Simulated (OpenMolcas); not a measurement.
## Pa⁴⁺: multiconfigurational calculation

Pa⁴⁺, among 8 point charges of −0.5 e at 2.93 Å, square antiprism (D4d), axial distortion 0.89, whose field is part of the energies. Computed at this level: state-averaged CASSCF, active space 1 electron in the shell 5f, basis ANO-RCC-VDZP, DKH2 scalar Hamiltonian, spin-orbit coupling by RASSI with atomic mean-field integrals (OpenMolcas).

## Key numbers

```tsv
quantity	value
outcome	converged
energy of the lowest spin-free term	−27178.31716 hartree
energy of the lowest spin-orbit level	−27178.33352 hartree
largest spread among components of a term	0.0 cm⁻¹
hardware	1 CPU thread, shared host
wall time	3.6 s
```

## Notes

Limits: point charges have no covalency.

## Input
```
&GATEWAY
Coord
1

Pa 0.0 0.0 0.0
Basis=ANO-RCC-VDZP
Group=NoSym
NoMove
AngMom=0.0 0.0 0.0
AMFI
XField
8 Angstrom 0
2.103619 0.871348 1.844028 -0.500000
-0.871348 2.103619 1.844028 -0.500000
-2.103619 -0.871348 1.844028 -0.500000
0.871348 -2.103619 1.844028 -0.500000
2.103619 -0.871348 -1.844028 -0.500000
0.871348 2.103619 -1.844028 -0.500000
-2.103619 0.871348 -1.844028 -0.500000
-0.871348 -2.103619 -1.844028 -0.500000
&SEWARD
&RASSCF
FileOrb=start.orb
Symmetry=1
Spin=2
nActEl=1 0 0
Inactive=43
Ras2=7
CIRoot=7 7 1
SDav=7
CIMx=300
Iter=120 100
PrWF=0.3
OrbListing=Nothing
MaxOrb=0
>>> COPY $Project.JobIph JOB001
&RASSI
NrOfJobIphs=1 7
1 2 3 4 5 6 7
IphNames
JOB001
EJob
SpinOrbit
DIPRint=1.0
SOCoupling=1000.0
Subsets=2
Property=9
'ANGMOM' 1 'ANGMOM' 2 'ANGMOM' 3 'MLTPL  1' 1 'MLTPL  1' 2 'MLTPL  1' 3
'AMFI' 1 'AMFI' 2 'AMFI' 3
SOProperty=3
'ANGMOM' 1 'ANGMOM' 2 'ANGMOM' 3
```

The file start.orb holds starting orbitals from an earlier step. A driver script formed the levels outside the program, from RASSI's spin-orbit matrix and the active-space energies, averaged over the components of each term or state.

Command:
```bash
OMP_NUM_THREADS=1 MOLCAS_MEM=2252 MOLCAS_PROJECT=a pymolcas a.inp > a.log  # once for each step of the input, in one work folder
```

## Log (extracts)
```
--- SEWARD ---
Basis set label: PA.ANO-RCC...8S7P5D3F1G.

      Electronic valence basis set:
      ------------------
      Associated Effective Charge  91.000000 au
      Associated Actual Charge     91.000000 au
      Nuclear Model: Point charge

      Shell  nPrim  nBasis  Cartesian Spherical Contaminant
         s      27       8        X
         p      24       7        X
         d      18       5                 X
         f      14       3                 X
         g       6       1                 X
                  Relativistic Douglas-Kroll-Hess integrals:
                    - DKH order of Hamiltonian: 2
                    - DKH order of Properties : 0
                  Atomic mean-field integrals
--- RASSCF ---
Wave function specifications:
      -----------------------------

      Number of closed shell electrons          86
      Number of electrons in active shells       1
      Max number of holes in RAS1 space          0
      Max nr of electrons in RAS3 space          0
      Number of inactive orbitals               43
      Number of active orbitals                  7
      Number of secondary orbitals              34
      Spin quantum number                      0.5
      State symmetry                             1
Orbital specifications:
      -----------------------

      Symmetry species                           1
                                                 a
      Frozen orbitals                            0
      Inactive orbitals                         43
      Active orbitals                            7
      RAS1 orbitals                              0
      RAS2 orbitals                              7
      RAS3 orbitals                              0
      Secondary orbitals                        34
      Deleted orbitals                           0
      Number of basis functions                 84
      Number of CSFs                             7
      Number of root(s) required                 7
      Iter CI   SX   CI       RASSCF       Energy    max ROT     max BLB   max BLB  Level Ln srch  Step   QN
          iter iter root      energy       change     param      element    value   shift minimum  type update
 Nr of preliminary CI iterations:   1
      Total energies have been shifted. Add               -27000.00 au
        1   1    6    0  -178.22419381    0.00E+00   1.36E-01*  43  55 1  2.17E-01*  0.35   0.00    SX    NO
        2   1    5    0  -178.31204523   -8.79E-02* -8.53E-03   37  66 1  5.12E-02*  0.45   0.00    SX    NO
        3   1    5    0  -178.31551853   -3.47E-03*  3.65E-03   43  55 1  1.48E-02*  0.44   0.00    SX    NO
        4   1    5    0  -178.31575281   -2.34E-04*  1.02E-03   43  55 1  4.12E-03*  0.45   0.00    SX    NO
        5   1    4    0  -178.31577366   -2.08E-05* -5.41E-04   43  55 1  1.46E-03*  0.45   1.40    QN   YES
        6   1    4    0  -178.31577605   -2.39E-06*  7.02E-05   26  46 1 -6.53E-05   0.45   0.98    QN   YES
        7   1    4    0  -178.31577606   -1.35E-08* -5.87E-05   42  46 1  2.80E-05   0.45   1.23    QN   YES
        8   1    3    0  -178.31577607   -2.26E-09  -3.28E-05   43  47 1 -9.03E-06   0.45   1.48    QN   YES
      Convergence after  8 iterations
        9   1    3    0  -178.31577607   -3.89E-10  -3.28E-05   43  47 1 -1.81E-06   0.45   1.48    QN   YES
      Natural orbitals and occupation numbers for root  1
      sym 1:   0.000000   0.000000   0.000000   0.000000  -0.000000  -0.000000   1.000000
      Natural orbitals and occupation numbers for root  2
      sym 1:   1.000000   0.000000   0.000000  -0.000000  -0.000000  -0.000000   0.000000
      Natural orbitals and occupation numbers for root  3
      sym 1:   0.000000   0.000000  -0.000000   1.000000  -0.000000   0.000000  -0.000000
::    RASSCF root number  1 Total energy: -27178.31715538
::    RASSCF root number  2 Total energy: -27178.31715538
::    RASSCF root number  3 Total energy: -27178.31539543
::    RASSCF root number  4 Total energy: -27178.31522680
::    RASSCF root number  5 Total energy: -27178.31522680
::    RASSCF root number  6 Total energy: -27178.31513634
::    RASSCF root number  7 Total energy: -27178.31513634
--- RASSI ---
SPIN-FREE ENERGIES:
  (Shifted by EMIN (a.u.) =     -27178.3171553813)

 SF State       Relative EMIN(au)   Rel lowest level(eV)    D:o, cm**(-1)      L_eff

     1             0.0000000000        0.0000000000              0.0000         3.0
     2             0.0000000000        0.0000000000              0.0000         3.0
     3             0.0017599525        0.0478907477            386.2649         3.0
     4             0.0019285772        0.0524792584            423.2738         3.0
     5             0.0019285772        0.0524792584            423.2738         3.0
     6             0.0020190441        0.0549409888            443.1290         3.0
     7             0.0020190449        0.0549410105            443.1291         3.0
     Dipole printing threshold changed to   1.00000000E+00

++ Dipole transition strengths (spin-free states):
   -----------------------------------------------
     for osc. strength at least  1.00000000E+00

  ( Max oscillator strength is only    1.4455294075794347E-008 )
--
Eigenvalues of complex Hamiltonian:
   -----------------------------------
  (Shifted by EMIN (a.u.) =     -27178.3171553813)

 SO State       Relative EMIN(au)   Rel lowest level(eV)    D:o, cm**(-1)     J-value

     1            -0.0163623756        0.0000000000              0.0000         1.2
     2            -0.0163623756        0.0000000000              0.0000         1.2
     3            -0.0148188789        0.0420006857            338.7584         2.5
     4            -0.0148188789        0.0420006857            338.7584         2.5
     5            -0.0146985007        0.0452763410            365.1783         2.1
     6            -0.0146985007        0.0452763410            365.1783         2.1
     7             0.0124680490        0.7845158181           6327.5468         1.4
     8             0.0124680490        0.7845158181           6327.5468         1.4
     9             0.0142625348        0.8333462648           6721.3909         2.6
    10             0.0142625348        0.8333462648           6721.3909         2.6
    11             0.0143353481        0.8353276168           6737.3716         3.5
    12             0.0143353481        0.8353276168           6737.3716         3.5
    13             0.0144690192        0.8389649914           6766.7090         3.2
    14             0.0144690192        0.8389649914           6766.7090         3.2
Weights of the five most important spin-orbit-free states for each spin-orbit state.

 SO State  Total energy (au)           Spin-free states, spin, and weights
 -------------------------------------------------------------------------------------------------------
    1        -0.016362       1 0.5  0.4364    2 0.5  0.4364    6 0.5  0.0636    7 0.5  0.0636    4 0.5  0.0000
    2        -0.016362       2 0.5  0.4364    1 0.5  0.4364    6 0.5  0.0636    7 0.5  0.0636    4 0.5  0.0000
    3        -0.014819       3 0.5  0.4313    4 0.5  0.2843    5 0.5  0.2843    1 0.5  0.0000    6 0.5  0.0000
    4        -0.014819       3 0.5  0.4313    4 0.5  0.2843    5 0.5  0.2843    1 0.5  0.0000    6 0.5  0.0000
    5        -0.014699       7 0.5  0.3565    6 0.5  0.3565    5 0.5  0.1435    4 0.5  0.1435    1 0.5  0.0000
    6        -0.014699       7 0.5  0.3565    6 0.5  0.3565    5 0.5  0.1435    4 0.5  0.1435    1 0.5  0.0000
    7         0.012468       1 0.5  0.5000    2 0.5  0.5000    3 0.5  0.0000    4 0.5  0.0000    5 0.5  0.0000
    8         0.012468       1 0.5  0.5000    2 0.5  0.5000    3 0.5  0.0000    4 0.5  0.0000    5 0.5  0.0000
    9         0.014263       6 0.5  0.4364    7 0.5  0.4364    2 0.5  0.0636    1 0.5  0.0636    4 0.5  0.0000
   10         0.014263       6 0.5  0.4364    7 0.5  0.4364    2 0.5  0.0636    1 0.5  0.0636    4 0.5  0.0000
   11         0.014335       3 0.5  0.5687    4 0.5  0.2157    5 0.5  0.2157    6 0.5  0.0000    7 0.5  0.0000
   12         0.014335       3 0.5  0.5687    4 0.5  0.2157    5 0.5  0.2157    6 0.5  0.0000    7 0.5  0.0000
```

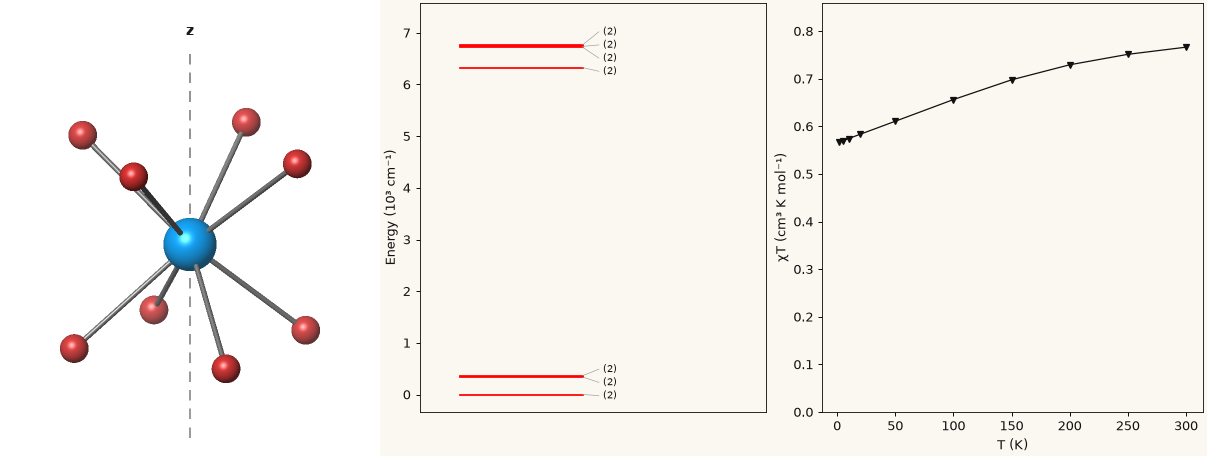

**Figure 1.** Pa⁴⁺ (5f) among 8 point charges of −0.5 e at 2.93 Å, arranged as: square antiprism (D4d), axial distortion 0.89, with its levels and susceptibility. Labels give the representation in O, Td, D4 or D3 as the site allows (double group for half-integer spin) where it could be assigned and, in brackets, the degeneracy; spin-free states, where drawn, share the zero of the spin-orbit levels. Powder susceptibility by Van Vleck's formula. The ground level is a Kramers doublet, 100 % from states of spin multiplicity 2, effective J = 2.50, with |mJ| = 5/2 the largest share (100 %). Its principal g values are 0.00, 0.00 and 4.25, easy-axis. The next level lies at 339 cm⁻¹. The lowest J multiplet spreads over 365 cm⁻¹. χT is 0.567 cm³ K mol⁻¹ at 2 K and 0.766 at 300 K, an effective moment of 2.48 μB.
